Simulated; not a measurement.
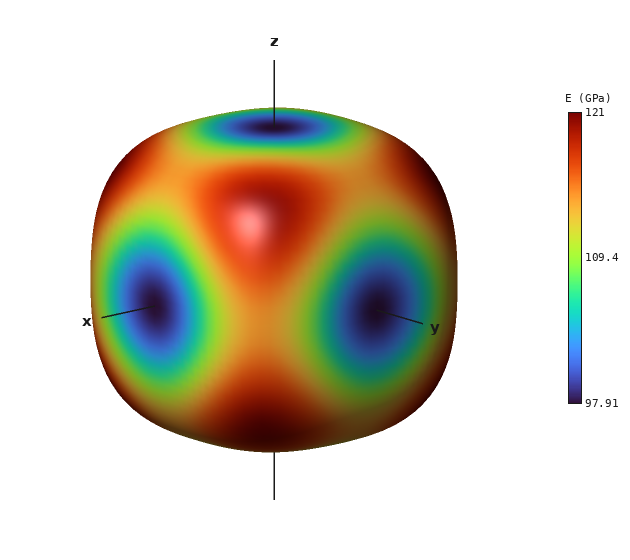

Method: elastic stress-strain coefficients at zero temperature from small strains of the given cell, Voigt order xx yy zz yz xz xy, Cartesian axes of the cell vectors; plane waves with PAW datasets, Γ-centred k mesh. Level: PBEsol, no spin polarisation.

- wave cutoff: 420 eV
- k mesh: 8×8×8
- occupations: Fermi–Dirac
- smearing width: 0.15 eV
- ions: clamped
- strain amplitude: 0.005

The given structure:
```xyz
5
Lattice="4.7994 0.0000 0.0000 0.0000 4.7994 0.0000 0.0000 0.0000 4.7994" Properties=species:S:1:pos:R:3 pbc="T T T"
Ca    0.0000    2.3997    2.3997
Ca    2.3997    0.0000    2.3997
Ca    2.3997    2.3997    0.0000
Pb    0.0000    0.0000    0.0000
O     2.3997    2.3997    2.3997
```

Young's modulus as a surface whose radius and colour give its value in each direction for Ca₃PbO, space group Pm-3m (No. 221).

Over all directions E runs from 98 to 121 GPa, a ratio of 1.24. E is 98 GPa along x, y and z alike, and 121 GPa along the body diagonal x + y + z. The Hill averages are K = 57 GPa and G = 47 GPa with the ions clamped, Poisson's ratio 0.17; K/G = 1.20.

Note: metal sensitive to the k mesh.

Run time: the PBEsol elastic-constant run behind this (5 atoms in its input) took 66 s of wall time on 2 threads (processor not recorded). The program was a development build.
